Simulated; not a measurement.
# Optical response of H3C2

Wanted: where H3C2 starts to absorb, how strongly, and its refractive index. The cell comes from an older database entry, whose edges can differ from later determinations, mostly by under a per cent.

Calculated with an electronic-structure code; DFT, PBE, plane-wave PAW, default files, scalar-relativistic, independent-particle optical response without local fields.

## Step 1: The starting structure

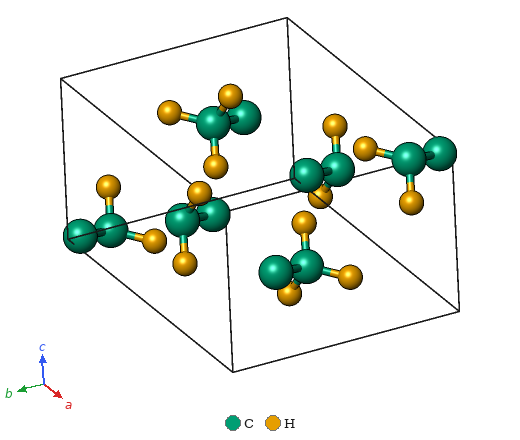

Start, viewed from a free direction; carbon teal, hydrogen orange. This picture shows the conventional cell, with its axes. Some periodic images of atoms are drawn too.

## Step 2: Ground state and bands

First the ground state: is it a metal or has it a gap?

This step: DFT, PBE, plane-wave PAW, default files, scalar-relativistic, ground state.

input.yaml reads:

```yaml
crystal:
  lattice:
    - [3.579445, -3.227645, 0.0]
    - [3.579445, 3.227645, 0.0]
    - [-0.7818911305, 0.0, 4.0025240002]
  atoms:
    - { symbol: C, position: [0.7268, 0.7268, 0.719] }
    - { symbol: C, position: [0.2732, 0.2732, 0.281] }
    - { symbol: C, position: [0.9213, 0.9213, 0.9161] }
    - { symbol: C, position: [0.0787, 0.0787, 0.0839] }
    - { symbol: H, position: [0.4854, 0.217, 0.2281] }
    - { symbol: H, position: [0.783, 0.5146, 0.7719] }
    - { symbol: H, position: [0.5146, 0.783, 0.7719] }
    - { symbol: H, position: [0.217, 0.4854, 0.2281] }
    - { symbol: H, position: [0.73, 0.73, 0.4525] }
    - { symbol: H, position: [0.27, 0.27, 0.5475] }
kpoints:
  mp_grid: { grid: [5, 5, 6] }
  band_path:
    path:
      - [[0.0, 0.0, 0.0], [0.43696511, 0.43696511, -0.62541379], [0.39427214, 0.39427214, -0.64605145], [0.5, 0.5, -0.5], [0.60999345, 0.39000655, -0.5]]
      - [[0.39000655, -0.39000655, 0.5], [0.0, 0.0, 0.5], [0.47965808, 0.47965808, 0.39522387], [0.60572786, 0.60572786, -0.35394855]]
      - [[0.52034192, -0.47965808, -0.39522387], [0.56303489, -0.43696511, -0.37458621], [0.5, -0.5, 0.0], [0.0, 0.0, 0.0], [0.5, 0.0, -0.5]]
      - [[0.5, 0.0, 0.0], [0.0, 0.0, 0.0]]
    npoints: 5
scf:
  occupations: { method: fermi_dirac, width: 0.05 }
  n_extra_bands: 14
hamiltonian:
  xc: pbe
  pseudopotentials: { kind: paw }
output:
  forces: true
  stress: true
  populations: true
  write_bands: true
```

Started as:

```console
dft run input.yaml --threads 4 --pin off --max-ram 8192MiB --backend cpu --events-out ev --progress --plain --runs-dir out
```

Numbers of over 12 decimals in the logs are rounded to 6 here.

The program printed:

```text
scf.n_extra_bands = 14 over 11 filled bands (N_el = 22.0): the run solves 25 bands
Engine: dft, x86_64-unknown-linux-gnu
Pseudopotentials: kind: paw
Pseudopotential: C, paw, valence charge 4, recommended cutoff 420 eV (normal), C.paw
Pseudopotential: H, paw, valence charge 1, recommended cutoff 420 eV (normal), H.paw
Functional definition: PBE
  parameter kappa = 0.804
  parameter beta = 0.066725
  exchange = pbe_x(kappa = kappa, mu = beta*pi^2/3)
  correlation = pbe_c(beta = beta)
Crystal: 10 atoms, lattice volume = 92.484 Å³
Basis set: ecut = 420 eV, 1795 PW (Γ), exchange–correlation on 72×72×60 points (8 copies of the dense FFT grid, shifted against one another)
Bands: 25, of which v1, the nominal top of the filled ones, is band 11 counted from 1 (10 counted from 0)
Symmetry: 4 space group operations
Space group: C2/m (ITA 12), of the structure as read, at distance tolerance 4.5e-5 Å
k-points: 48 of 150
Non-local potential: C, projectors of the file, l = 0: 2, l = 1: 2, l = 2: 1
Non-local potential: H, projectors of the file, l = 0: 2, l = 1: 1
PAW form: soft (Blöchl's): semilocal exchange-correlation on the pseudo side does not see the compensation charge
PAW one-centre angular grid: C, 110 points (default); XC on 64 Gauss nodes
PAW one-centre angular grid: H, 110 points (default); XC on 64 Gauss nodes
Initial density: superposition of atomic densities (neutral atoms: chi_scale 0, normalization atom), corrected by the library's trained network
Initial wavefunctions: pseudopotential atomic-orbital guess
Functional: x = pbe(κ = 0.804, μ = 0.219515), c = pbe(β = 0.066725)
SCF iter   1: F=—  HF=-1098.450250 eV  |F-HF|=—  |Δ(HF+E_count)|=         —  Δρ=6.32e-3  dr2=8.67e-2  ethr=1.77e-3  ⟨swp⟩=6.1  Hψ=6153  notcnv=0  defer=54
preconditioner: auto → none  [insulator: Δε(μ)=5.205 eV  Ē_g=16.481 eV  σ=0.050 eV  W_gap=1.00  n_scr=16 (ndim 8)  ℏωp=18.1 eV  f_vac=0.040  D(μ)=0.00/eV (n_scr^D=0)  ε∞_Penn≈2.2]
SCF iter   2: F=—  HF=-1098.428538 eV  |F-HF|=—  |Δ(HF+E_count)|=   2.17e-2  Δρ=4.16e-3  dr2=1.16e-2  ethr=3.94e-4  ⟨swp⟩=2.0  Hψ=1991  notcnv=0  defer=359
SCF iter   3: F=—  HF=-1098.428443 eV  |F-HF|=—  |Δ(HF+E_count)|=   9.47e-5  Δρ=1.50e-3  dr2=1.43e-3  ethr=5.28e-5  ⟨swp⟩=2.0  Hψ=1515  notcnv=0  defer=359
SCF iter   4: F=—  HF=-1098.429591 eV  |F-HF|=—  |Δ(HF+E_count)|=   1.15e-3  Δρ=4.35e-4  dr2=1.38e-4  ethr=6.52e-6  ⟨swp⟩=2.8  Hψ=1401  notcnv=0  defer=359
SCF iter   5: F=—  HF=-1098.429663 eV  |F-HF|=—  |Δ(HF+E_count)|=   7.15e-5  Δρ=1.05e-4  dr2=4.45e-6  ethr=6.28e-7  ⟨swp⟩=2.0  Hψ=1250  notcnv=0  defer=359
SCF iter   6: F=—  HF=-1098.429673 eV  |F-HF|=—  |Δ(HF+E_count)|=   9.95e-6  Δρ=1.74e-5  dr2=1.46e-7  ethr=2.02e-8  ⟨swp⟩=2.0  Hψ=1364  notcnv=0  defer=359
SCF iter   7: F=-1098.429673 eV  HF=-1098.429673 eV  |F-HF|=1.94e-9  |Δ(HF+E_count)|=   1.92e-7  Δρ=2.57e-6  dr2=3.29e-9  ethr=4.55e-10  ⟨swp⟩=10.2  Hψ=6438  notcnv=0
SCF 1 converged in 7 iterations: F = -1098.429673 eV  dr2 = 3.29e-9
  greatest PAW one-centre occupation: 0.694 electrons in one spin orbital (limit 2), on the C atom at site 3 (counted from 0), in its partial waves of l = 0
NSCF: frozen V_eff on 64 k-points
SCF converged after 7 iterations
Free energy (F): -1098.429673 eV
Harris-Foulkes:  -1098.429673 eV  (|F-HF|=1.94e-9)
Internal energy: -1098.429673 eV  (E = F + TS)
E sigma→0 (E₀):  -1098.429673 eV
Fermi energy:    1.935861 eV
--- Per-component energies (eV) ---
  E_band       = -148.478476
  E_kinetic    = 446.185775
  E_local      = -978.902292  (includes V_loc(G=0)·N_el)
  E_nonlocal   = 121.023160
  E_hartree    = 300.670637
  E_xc         = -245.218767
  E_vxc        = -305.934375  (∫ρ·V_xc dr)
  E_paw        = -401.406555  (= ΣΔE_a)
  E_vpaw       = -32.183072  (= ΣTr[D̂ρ^β])
  E_aug_tail   = -0.008331  (compensation charges beyond the density's cutoff)
  E_ewald      = -340.773300
  E_smearing   = -0.000000  (= −TS)
  E_closure    = -0.000000  (closes the sum)
  Σ components = -1098.429673   (vs F -1098.429673, Δ=0.00e0)
--- Forces (eV/Å), atoms counted from 1 ---
  atom   1  C      1.13311456     0.00000000     0.06453197
  atom   2  C     -1.13311456     0.00000000    -0.06453197
  atom   3  C     -1.48496441    -0.00000000    -0.88506927
  atom   4  C      1.48496441     0.00000000     0.88506927
  atom   5  H      0.40871957    -0.70866893    -0.16115920
  atom   6  H     -0.40871957    -0.70866893     0.16115920
  atom   7  H     -0.40871957     0.70866893     0.16115920
  atom   8  H      0.40871957     0.70866893    -0.16115920
  atom   9  H      0.04402185    -0.00000000    -0.20060256
  atom  10  H     -0.04402185     0.00000000     0.20060256
  max |Σ_I F_I| component: 2.22e-16 eV/Å
--- Stress (GPa, compression-positive) ---
        3.298644      -0.000000      -0.302913
       -0.000000       5.250565       0.000000
       -0.302915       0.000000       2.651093
  P = ⅓ Tr σ = 3.7334 GPa (37.334 kbar)
--- Band table (eV; the first three rows and the last of 48) ---
  k-point 0: bands = [... 7 lower, -4.7805, -4.7485, -1.8412, -1.4291, 4.3503, 5.3486, 6.2536, 7.7776, ... 10 higher]
  k-point 1: bands = [... 7 lower, -4.9871, -4.8104, -1.7685, -1.2847, 4.7178, 5.5551, 5.9437, 8.0781, ... 10 higher]
  k-point 2: bands = [... 7 lower, -5.2411, -4.8976, -1.6144, -1.1155, 5.3447, 5.3964, 6.2888, 7.9003, ... 10 higher]
  k-point 47: bands = [... 7 lower, -5.1936, -4.9905, -0.7850, -0.6305, 5.7760, 5.9213, 7.3201, 7.3684, ... 10 higher]
--- Löwdin populations: 10 sites ---
  site symbol       q [e]
     0      C      4.4726
     1      C      4.4726
     2      C      4.0358
     3      C      4.0358
     4      H      0.7815
     5      H      0.7815
     6      H      0.7815
     7      H      0.7815
     8      H      0.7864
     9      H      0.7864
  spilling = 0.012919 (of n_electrons = 22.000000)
```

Run time: 7.9 s. Hardware: 4 threads of Intel Xeon Platinum 8488C (Sapphire Rapids), shared host; peak memory 0.56 GiB.

This step gave:

| Property | Result |
| --- | --- |
| free energy | -1098.4297 eV |
| Fermi energy | 1.936 eV |
| gap by band count | 4.981 eV |
| electrons | 22 |
| symmetry operations | 4 |
| pressure | 3.733 GPa |
| gap on the k-mesh | 4.981 eV |
| volume | 92.48 Å³ |
| gap on the path | 4.871 eV |
| least direct gap on the path | 5.283 eV |

There is a gap, 4.87 eV on the path, so no carriers' term is needed. The cell is left with a pressure of 3.7 GPa and forces up to 1.73 eV/Å, as it stands unrelaxed at this level.

The electronic bands at the labelled points (eV, zero at the Fermi level; v1 is the highest filled band, c1 the lowest empty one):

| point | v4 | v3 | v2 | v1 | c1 | c2 | c3 | c4 |
| --- | --- | --- | --- | --- | --- | --- | --- | --- |
| Γ | -6.72 | -6.68 | -3.78 | -3.37 | 2.41 | 3.41 | 4.32 | 5.84 |
| Y | -7.15 | -6.80 | -2.75 | -2.52 | 3.93 | 4.06 | 5.32 | 5.74 |
| F | -7.05 | -6.72 | -2.81 | -2.60 | 3.89 | 4.12 | 5.09 | 5.62 |
| L | -7.21 | -7.03 | -2.69 | -2.46 | 3.93 | 3.93 | 5.83 | 5.94 |
| I | -7.10 | -6.91 | -2.73 | -2.59 | 3.82 | 4.00 | 5.32 | 5.37 |
| jump to I1 | -7.10 | -6.91 | -2.73 | -2.59 | 3.82 | 4.00 | 5.32 | 5.37 |
| Z | -7.08 | -6.92 | -3.47 | -3.01 | 3.21 | 3.68 | 4.99 | 5.58 |
| H | -7.23 | -6.89 | -2.71 | -2.47 | 3.92 | 3.96 | 5.50 | 5.84 |
| F1 | -7.05 | -6.72 | -2.81 | -2.60 | 3.89 | 4.12 | 5.09 | 5.62 |
| jump to H1 | -7.23 | -6.89 | -2.71 | -2.47 | 3.92 | 3.96 | 5.50 | 5.84 |
| Y1 | -7.15 | -6.80 | -2.75 | -2.52 | 3.93 | 4.06 | 5.32 | 5.74 |
| X | -6.54 | -6.38 | -2.98 | -2.50 | 2.79 | 3.80 | 4.76 | 4.92 |
| Γ | -6.72 | -6.68 | -3.78 | -3.37 | 2.41 | 3.41 | 4.32 | 5.84 |
| N | -7.00 | -6.58 | -3.46 | -2.63 | 3.41 | 4.29 | 5.20 | 5.87 |
| jump to M | -6.79 | -6.70 | -3.35 | -2.74 | 2.84 | 3.33 | 4.16 | 4.77 |
| Γ | -6.72 | -6.68 | -3.78 | -3.37 | 2.41 | 3.41 | 4.32 | 5.84 |

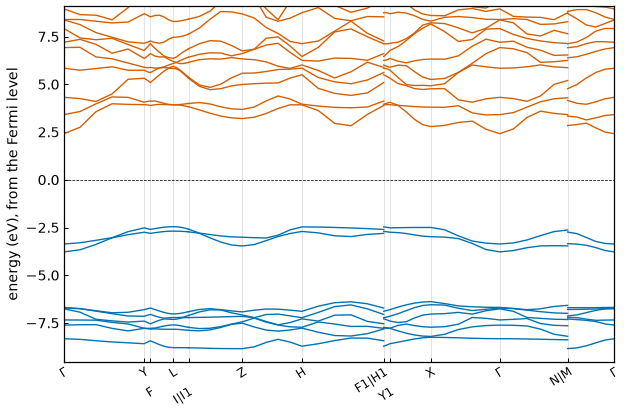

Electronic bands along the path; lines of filled and empty bands in two colours.

## Step 3: Spectrum

The spectrum is a sum over vertical transitions between filled and empty bands at the fixed density, so many empty bands are needed.

This step: DFT, PBE, plane-wave PAW, default files, scalar-relativistic, independent-particle optical response without local fields.

input.yaml, the sections that differ from step 2:

```yaml
kpoints:
  mp_grid: { grid: [5, 5, 6] }
scf:
  occupations: { method: fixed }
output:
  optics:
    e_range: [0, 14]
    de: 0.05
    sigma: 0.15
    nscf_kmesh: { grid: [6, 6, 6] }
    bands: { spectra_wanted_up_to: 14 }
# crystal, hamiltonian: as in step 2
```

The program printed:

```text
[...]
Crystal: 10 atoms, lattice volume = 92.484 Å³
Basis set: ecut = 420 eV, 1795 PW (Γ)
Bands: 21, of which v1, the nominal top of the filled ones, is band 11 counted from 1 (10 counted from 0)
Symmetry: 4 space group operations
[...]
k-points: 48 of 150
[...]
SCF iter   1: F=—  HF=-1098.450050 eV  |F-HF|=—  |Δ(HF+E_count)|=         —  Δρ=6.32e-3  dr2=8.64e-2  ethr=1.77e-3  ⟨swp⟩=4.8  Hψ=4225  notcnv=0  defer=341
[...]
SCF iter   9: F=-1098.429693 eV  HF=-1098.429693 eV  |F-HF|=3.64e-12  |Δ(HF+E_count)|=  3.00e-11  Δρ=7.05e-8  dr2=1.79e-12  ethr=1.00e-12  ⟨swp⟩=9.1  Hψ=4863  notcnv=0
SCF 1 converged in 9 iterations: F = -1098.429693 eV  dr2 = 1.79e-12
[...]
NSCF: frozen V_eff on 68 k-points
[...]
output.optics: what the bands over the 36 summed would add to eps1, eps2 and the energy-loss function is held between a lower and an upper bound (7 Lanczos steps). eps1, eps2 and their loss function (loss_summed_bands) are given on every row as the summed bands alone make them. Along an axis, on a row where the two bounds hold the loss function to about 1 % of the greater of itself and 0.5 % of |1/eps|, its cell (loss_completed) is given, with the completed eps1 and eps2 that it is formed of (a cell that is left empty reads nan in the table and null in the record). The two bounds hold it so along every axis on all 281 rows up to 14.000 eV. [rest of the remark cut]
SCF converged after 9 iterations
Free energy (F): -1098.429693 eV
[...]
Internal energy: -1098.429693 eV  (E = F + TS)
E sigma→0 (E₀):  -1098.429693 eV
Fermi energy:    -0.630467 eV
[...]
--- Band table (eV; the first three rows and the last of 48) ---
  k-point 0: bands = [... 7 lower, -4.7805, -4.7485, -1.8412, -1.4291, 4.3504, 5.3486, 6.2536, 7.7776, ... 6 higher]
  k-point 1: bands = [... 7 lower, -4.9871, -4.8104, -1.7685, -1.2847, 4.7178, 5.5551, 5.9437, 8.0781, ... 6 higher]
  k-point 2: bands = [... 7 lower, -5.2411, -4.8976, -1.6144, -1.1155, 5.3447, 5.3964, 6.2888, 7.9003, ... 6 higher]
  k-point 47: bands = [... 7 lower, -5.1936, -4.9905, -0.7850, -0.6305, 5.7761, 5.9213, 7.3201, 7.3684, ... 6 higher]
```

It took 16 s on 4 threads; peak memory 1 GiB; 63 s of CPU time.

Numbers from this step:

- electronic dielectric constant ε∞, mean over x, y and z (by symmetry where fewer were run): 2.790
- absorption onset, first axis (α over 10⁴ cm⁻¹, or the direct gap if that lies higher): 5.511 eV
- main peak of Im epsilon, first axis: 6.390 eV
- centre of weight of the strongest loss peak in the window: 8.445 eV
- least direct gap on the mesh: 5.283 eV
- bands summed: 36
- spectra valid up to: 20.66 eV
- program's estimate of the k-sum error in Im epsilon: 0.11 %
- electrons in the f-sum: 16.80

The Im ε has structure finer than the step of the table below, so its rows give means over 1 eV, whole bins alone (the curve runs from 0 to 14 eV). Peaks (eV: height): E ∥ x 6.4: 14.9; E ∥ y 6.3: 1.30, 10.5: 3.07, 12.1: 5.24; E ∥ z 6.5: 6.52, 9.9: 3.20, 11.8: 3.21, 13.8: 2.92.

Table of Im ε by photon energy; means over each step:

| photon energy (eV) | E ∥ x | E ∥ y | E ∥ z |
| --- | --- | --- | --- |
| 4 | 0 | 0 | 0 |
| 5 | 0.00613 | 0.00175 | 0.00541 |
| 6 | 6.17 | 0.604 | 2.65 |
| 7 | 7.01 | 0.794 | 3.45 |
| 8 | 1.16 | 0.664 | 0.846 |
| 9 | 0.490 | 0.600 | 0.711 |
| 10 | 1.20 | 1.79 | 2.53 |
| 11 | 1.68 | 2.48 | 1.99 |
| 12 | 1.94 | 4.14 | 2.87 |
| 13 | 1.77 | 3.10 | 2.48 |

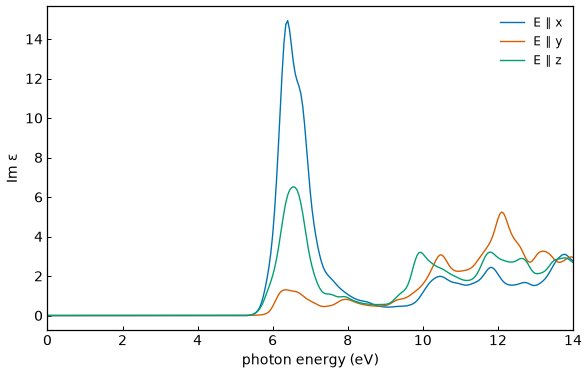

Im ε, plotted against photon energy.

The Re ε by photon energy:

| photon energy (eV) | E ∥ x | E ∥ y | E ∥ z |
| --- | --- | --- | --- |
| 0 | 3.28 | 2.34 | 2.75 |
| 1 | 3.31 | 2.35 | 2.77 |
| 2 | 3.44 | 2.39 | 2.84 |
| 3 | 3.69 | 2.45 | 2.98 |
| 4 | 4.19 | 2.57 | 3.26 |
| 5 | 5.43 | 2.79 | 3.90 |
| 6 | 12.1 | 3.73 | 6.48 |
| 7 | -4.80 | 2.38 | -0.621 |
| 8 | -0.695 | 2.74 | 1.52 |
| 9 | 0.927 | 3.28 | 2.73 |
| 10 | 2.46 | 4.18 | 2.52 |
| 11 | 1.55 | 3.01 | 1.87 |
| 12 | 0.930 | 2.96 | 1.46 |
| 13 | 1.60 | 1.03 | 0.865 |
| 14 | 0.558 | -0.0530 | 0.150 |

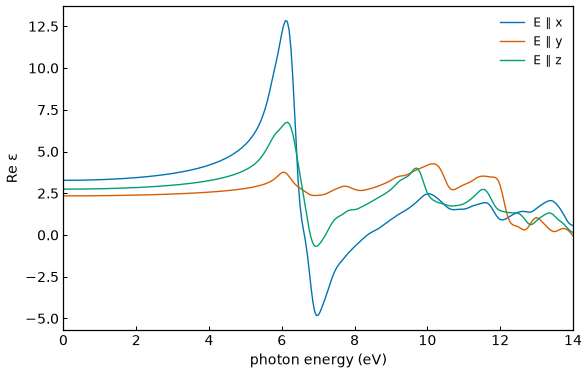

Re ε, plotted against photon energy.

The reflectivity at normal incidence has structure finer than the step of the table below, so its rows give means over 0.5 eV, whole bins alone (the curve runs from 0 to 14 eV). Peaks (eV: height): E ∥ x 7.20: 57.3; E ∥ y 6.10: 10.8, 10.40: 16.7, 12.20: 26.6; E ∥ z 6.85: 32.2, 9.90: 16.7, 12.75: 18.0.

Reflectivity at normal incidence against photon energy; means over each step:

| photon energy (eV) | E ∥ x (%) | E ∥ y (%) | E ∥ z (%) |
| --- | --- | --- | --- |
| 0.5 | 8.35 | 4.41 | 6.15 |
| 1.0 | 8.47 | 4.45 | 6.22 |
| 1.5 | 8.67 | 4.51 | 6.34 |
| 2.0 | 8.96 | 4.60 | 6.52 |
| 2.5 | 9.37 | 4.72 | 6.78 |
| 3.0 | 9.94 | 4.88 | 7.12 |
| 3.5 | 10.7 | 5.09 | 7.59 |
| 4.0 | 11.8 | 5.36 | 8.24 |
| 4.5 | 13.4 | 5.74 | 9.21 |
| 5.0 | 16.0 | 6.31 | 10.8 |
| 5.5 | 21.4 | 7.38 | 14.3 |
| 6.0 | 32.6 | 9.95 | 20.7 |
| 6.5 | 44.7 | 8.61 | 28.4 |
| 7.0 | 54.9 | 5.78 | 27.2 |
| 7.5 | 50.2 | 6.57 | 6.39 |
| 8.0 | 35.0 | 7.06 | 3.72 |
| 8.5 | 12.5 | 6.90 | 4.05 |
| 9.0 | 1.72 | 8.68 | 6.77 |
| 9.5 | 2.38 | 10.7 | 11.6 |
| 10.0 | 7.07 | 13.7 | 15.7 |
| 10.5 | 9.81 | 15.6 | 12.5 |
| 11.0 | 8.04 | 12.9 | 9.77 |
| 11.5 | 9.62 | 16.0 | 12.8 |
| 12.0 | 12.0 | 23.2 | 16.3 |
| 12.5 | 8.22 | 24.1 | 16.3 |
| 13.0 | 8.16 | 18.9 | 14.4 |
| 13.5 | 13.7 | 21.3 | 16.2 |

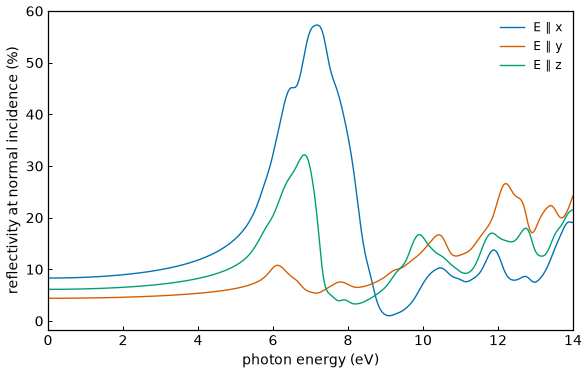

Reflectivity at normal incidence against photon energy.

Values under 1 per cm are given as 1. Table of absorption coefficient by photon energy:

| photon energy (eV) | E ∥ x (1/cm) | E ∥ y (1/cm) | E ∥ z (1/cm) |
| --- | --- | --- | --- |
| 0.00 | 1 | 1 | 1 |
| 1.00 | 1 | 1 | 1 |
| 2.00 | 1 | 1 | 1 |
| 3.00 | 1 | 1 | 1 |
| 4.00 | 1 | 1 | 1 |
| 5.00 | 1 | 1.48 | 1 |
| 6.00 | 3.5e5 | 72678 | 2.4e5 |
| 7.00 | 1.8e6 | 1.7e5 | 9.5e5 |
| 8.00 | 8.0e5 | 2.0e5 | 2.9e5 |
| 9.00 | 2.0e5 | 1.3e5 | 1.6e5 |
| 10.00 | 3.7e5 | 3.9e5 | 8.8e5 |
| 11.00 | 6.5e5 | 6.8e5 | 6.9e5 |
| 12.00 | 1.0e6 | 1.4e6 | 1.2e6 |
| 13.00 | 7.3e5 | 1.4e6 | 1.1e6 |
| 14.00 | 1.5e6 | 1.7e6 | 1.6e6 |

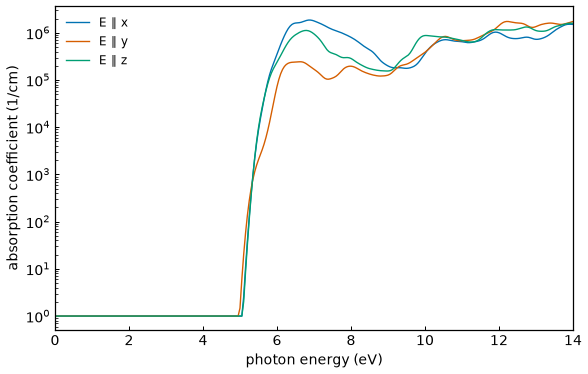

Absorption coefficient against photon energy.

Table of refractive index n and extinction k by photon energy:

| photon energy (eV) | n, E ∥ x | k, E ∥ x | n, E ∥ y | k, E ∥ y |
| --- | --- | --- | --- | --- |
| 0 | 1.81 | 0 | 1.53 | 0 |
| 1 | 1.82 | 0 | 1.53 | 0 |
| 2 | 1.85 | 0 | 1.55 | 0 |
| 3 | 1.92 | 0 | 1.57 | 0 |
| 4 | 2.05 | 0 | 1.60 | 0 |
| 5 | 2.33 | 0 | 1.67 | 2.9e-6 |
| 6 | 3.52 | 0.580 | 1.94 | 0.120 |
| 7 | 1.24 | 2.52 | 1.56 | 0.238 |
| 8 | 0.539 | 0.992 | 1.67 | 0.242 |
| 9 | 0.987 | 0.218 | 1.82 | 0.139 |
| 10 | 1.61 | 0.361 | 2.08 | 0.382 |
| 11 | 1.37 | 0.581 | 1.84 | 0.611 |
| 12 | 1.27 | 0.825 | 2.08 | 1.17 |
| 13 | 1.38 | 0.553 | 1.45 | 1.03 |
| 14 | 1.30 | 1.07 | 1.20 | 1.23 |

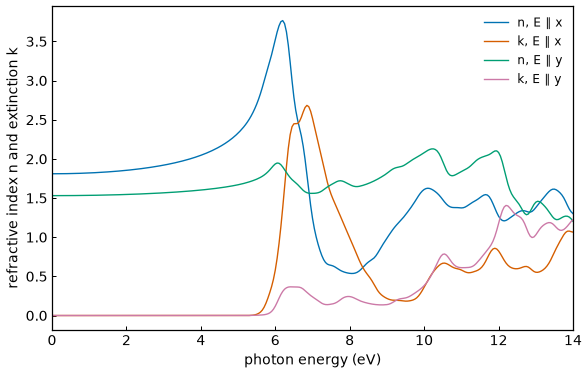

Refractive index n and extinction k, plotted against photon energy.

At chosen wavelengths:

| wavelength (nm) | n x | k x | R (%) x | 1/α x | n y | k y | R (%) y | 1/α y |
| --- | --- | --- | --- | --- | --- | --- | --- | --- |
| 1550 | 1.82 | 0.000 | 8.4 | over 1 mm | 1.53 | 0.000 | 4.4 | over 1 mm |
| 800 | 1.84 | 0.000 | 8.7 | over 1 mm | 1.54 | 0.000 | 4.5 | over 1 mm |
| 633 | 1.85 | 0.000 | 8.9 | over 1 mm | 1.55 | 0.000 | 4.6 | over 1 mm |
| 532 | 1.87 | 0.000 | 9.2 | over 1 mm | 1.55 | 0.000 | 4.7 | over 1 mm |
| 405 | 1.93 | 0.000 | 10.0 | over 1 mm | 1.57 | 0.000 | 4.9 | over 1 mm |
| 248 | 2.33 | 0.000 | 15.9 | over 1 mm | 1.67 | 0.000 | 6.3 | over 1 mm |
| 193 | 3.12 | 2.358 | 44.7 | 6.5 nm | 1.75 | 0.366 | 9.0 | 42 nm |

Rows near the edge hang on the gap, which this functional as a rule makes too small, and phonon-assisted absorption is left out.

Through 1 µm of it, D65 light comes out colourless (x = 0.313, y = 0.330; 87 % transmitted).

The f-sum over the summed bands holds 16.8 of the cell's 22 electrons outside the frozen cores. Up to 14 eV the strength has a mean oscillator energy of 8.3 eV, and these transitions give 81 % of ε∞ − 1 along x; the rest comes from higher ones.

(Part 1 of 2 ends here.)

[Logs are printed without paths, hosts, clocks, repeated set-up lines and the standing remarks that a program may print on its own settings, such as how far it seeks lower states.]

[Hosts, paths, dates, database ids (printed as entryN), source tags and the programs' standing remarks are cut or masked in the printed files.]
